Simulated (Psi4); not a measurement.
# HBS (hydrogen boron sulfide) at PBE0/def2-TZVPPD

What is the energy change on altering one bond length of HBS (hydrogen boron sulfide) at PBE0/def2-TZVPPD? 

Program for the calculation: Psi4 1.11.

**Measured values to compare with.**

NIST CCCBDB quotes, for the gas: dipole moment 1.3 D.

The runs below are set against these values where they give the same quantity.

## Step 1: Starting point

HBS has 3 atoms, charge 0, and is taken as a singlet. SMILES: `B=S`. Geometry: relaxed at PBE0-D4/def2-TZVP.

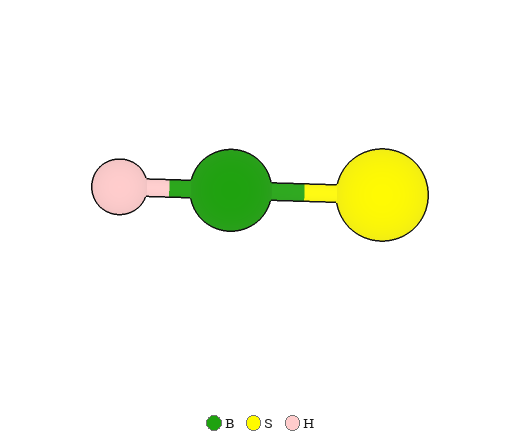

The structure, seen from a chosen angle (boron green, sulfur yellow, hydrogen pink).

## Step 2: Energy and forces at PBE0/def2-TZVPPD

Input file calc.dat:

```
memory 2200 MB

molecule m {
  0 1
  B     -0.038660    -0.014560     0.134750
  S      0.399170     0.147640    -1.393290
  H     -0.360510    -0.133080     1.258530
  symmetry c1
}

set {
  puream               true
  e_convergence        1e-09
  d_convergence        1e-08
  scf_type             pk
  dft_radial_points    99
  dft_spherical_points 590
}

e, wfn = gradient('pbe0/def2-TZVPPD', return_wfn=True)
oeprop(wfn, 'MULLIKEN_CHARGES', 'LOWDIN_CHARGES', 'DIPOLE', title='PBE0')
print_variables()
```

Run with:

```
$ psi4 -i calc.dat -o calc.out -n 1
```

calc.out (excerpt; [...] marks lines left out):

```text
[...]
  Running in c1 symmetry.
[...]
  Nuclear repulsion =   31.801084826958359
[...]
  Multiplicity = 1
[...]
  Nalpha       = 11
  Nbeta        = 11
[...]
    Number of basis functions: 105
[...]
   @RKS iter   1:  -423.40201078907018   -3.68241e-01   4.46297e-03 ADIIS/DIIS
[...]
   @RKS iter  10:  -423.49138101145491   -1.02318e-12   1.00786e-09 DIIS
[...]
    Orbital Energies [Eh]
    ---------------------
    Doubly Occupied:
       1A    -89.021181     2A     -8.003209     3A     -6.844201
       4A     -5.935862     5A     -5.935660     6A     -5.935660
       7A     -0.751268     8A     -0.498205     9A     -0.395827
      10A     -0.313845    11A     -0.313845
[...]
  @RKS Final Energy:  -423.49138101145491
   => Energetics <=
    Nuclear Repulsion Energy =             31.8010848269583590
    One-Electron Energy =                -646.6734206786002233
    Two-Electron Energy =                 213.9797783933519781
    DFT Exchange-Correlation Energy =     -22.5988235531650190
    Empirical Dispersion Energy =           0.0000000000000000
    VV10 Nonlocal Energy =                  0.0000000000000000
    Total Energy =                       -423.4913810114549051
[...]
  -Total Gradient:
     Atom            X                  Y                   Z
    ------   -----------------  -----------------  -----------------
       1        0.000276527733    -0.000011506754    -0.000000000000
       2       -0.000049744909     0.000011798361     0.000000000001
       3       -0.000228730720    -0.000000507661    -0.000000000001
[...]
 Multipole Moments:
 ------------------------------------------------------------------------------------
     Multipole            Electronic (a.u.)      Nuclear  (a.u.)        Total (a.u.)
 ------------------------------------------------------------------------------------
 L = 1.  Multiply by 2.5417464519 to convert [e a0] to [Debye]
 Dipole X            :          0.5040978           -1.0652455           -0.5611477
 Dipole Y            :          0.0516248           -0.1098397           -0.0582149
 Dipole Z            :         -0.0000000            0.0000000           -0.0000000
 Magnitude           :                                                    0.5641593
[...]
  Mulliken Charges: (a.u.)
   Center  Symbol    Alpha    Beta     Spin     Total
       1     B     2.40277  2.40277  0.00000  0.19446
       2     S     8.13494  8.13494  0.00000 -0.26987
       3     H     0.46229  0.46229  0.00000  0.07541
   Total alpha = 11.00000, Total beta = 11.00000, Total charge = -0.00000
  Lowdin Charges: (a.u.)
   Center  Symbol    Alpha    Beta     Spin     Total
       1     B     2.77258  2.77258  0.00000 -0.54516
       2     S     7.67582  7.67582  0.00000  0.64836
       3     H     0.55160  0.55160  0.00000 -0.10320
[...]
```

Wall time 9.9 s (1 thread of Intel Xeon 6975P-C (Granite Rapids), shared host); peak memory 0.91 GiB.

## Step 3: The distorted shape

Input file bhs.inp:

```
memory 2.2 GB

molecule system {
  0 1
  B      0.009618     0.003218    -0.033820
  S      0.447448     0.165418    -1.561860
  H     -0.360510    -0.133080     1.258530
  symmetry c1
  no_reorient
  no_com
}

set basis def2-TZVPPD
set puream true
set e_convergence 1e-09
set d_convergence 1e-08
set scf_type pk
set dft_radial_points 99
set dft_spherical_points 590

e, wfn = gradient("pbe0", return_wfn=True)
oeprop(wfn, "QUADRUPOLE", "MAYER_INDICES", "WIBERG_LOWDIN_INDICES")
```

Run with:

```
$ psi4 -i bhs.inp -o bhs.out -n 1
```

bhs.out (excerpt; [...] marks lines left out):

```text
[...]
  Running in c1 symmetry.
[...]
  Nuclear repulsion =   31.324854810120016
[...]
  Multiplicity = 1
[...]
  Nalpha       = 11
  Nbeta        = 11
[...]
    Number of basis functions: 105
[...]
   @RKS iter   1:  -423.39505627530428   -3.79282e-01   4.42407e-03 DIIS/ADIIS
[...]
   @RKS iter   9:  -423.47972927612312   -6.08225e-12   9.94445e-09 DIIS
[...]
  @RKS Final Energy:  -423.47972927612312
   => Energetics <=
    Nuclear Repulsion Energy =             31.3248548101200157
    One-Electron Energy =                -645.7211485825467889
    Two-Electron Energy =                 213.4804237367590929
    DFT Exchange-Correlation Energy =     -22.5638592404553862
    Empirical Dispersion Energy =           0.0000000000000000
    VV10 Nonlocal Energy =                  0.0000000000000000
    Total Energy =                       -423.4797292761230665
[...]
  -Total Gradient:
     Atom            X                  Y                   Z
    ------   -----------------  -----------------  -----------------
       1        0.016905261733     0.006193769817    -0.059049649105
       2       -0.000271895569    -0.000086027364     0.000959525702
       3       -0.016633914330    -0.006107960247     0.058092025927
[...]
 Multipole Moments:
 ------------------------------------------------------------------------------------
     Multipole            Electronic (a.u.)      Nuclear  (a.u.)        Total (a.u.)
 ------------------------------------------------------------------------------------
 L = 1.  Multiply by 2.5417464519 to convert [e a0] to [Debye]
 Dipole X            :        -13.0856220           12.9384786           -0.1471434
 Dipole Y            :         -4.8349080            4.7804364           -0.0544716
 Dipole Z            :         45.6786415          -45.1650780            0.5135635
 Magnitude           :                                                    0.5369971
 L = 2.  Multiply by 1.3450342976 to convert [e a0^2] to [Debye ang]
 Quadrupole XX       :        -26.6980530           11.9051638          -14.7928892
 Quadrupole XY       :         -4.3870762            4.4009327            0.0138566
[...]
```

Run time: 10 s. Hardware: 1 thread of Intel Xeon 6975P-C (Granite Rapids), shared host; peak memory 0.9 GiB.

## Step 4: Results

At PBE0/def2-TZVPPD:

| quantity | value |
| --- | --- |
| first shape: total energy | -423.49138 Eh |
| first shape: dipole moment | 1.43 D |
| first shape: HOMO energy | -8.54 eV |
| first shape: LUMO energy | -1.25 eV |
| first shape: HOMO–LUMO gap | 7.29 eV |
| first shape: largest force on an atom | 0.014 eV/Å |
| distorted shape: total energy | -423.47973 Eh |
| distorted shape: dipole moment | 1.36 D |
| distorted shape: HOMO energy | -8.58 eV |
| distorted shape: LUMO energy | -1.26 eV |
| distorted shape: HOMO–LUMO gap | 7.32 eV |
| distorted shape: largest force on an atom | 3.174 eV/Å |
| energy change with the B1–H3 bond stretched from 1.175 to 1.351 Å | 0.317 eV |

What this shows: With the B1–H3 bond stretched from 1.175 to 1.351 Å the energy rises by 0.32 eV (30.6 kJ/mol). Mulliken charges (first shape) run from -0.27 on S2 to +0.19 on B1; in a basis this large or diffuse they mean little. The measured dipole moment is 1.30 D (NIST CCCBDB); the computed value is 0.13 D (10 %) too high.
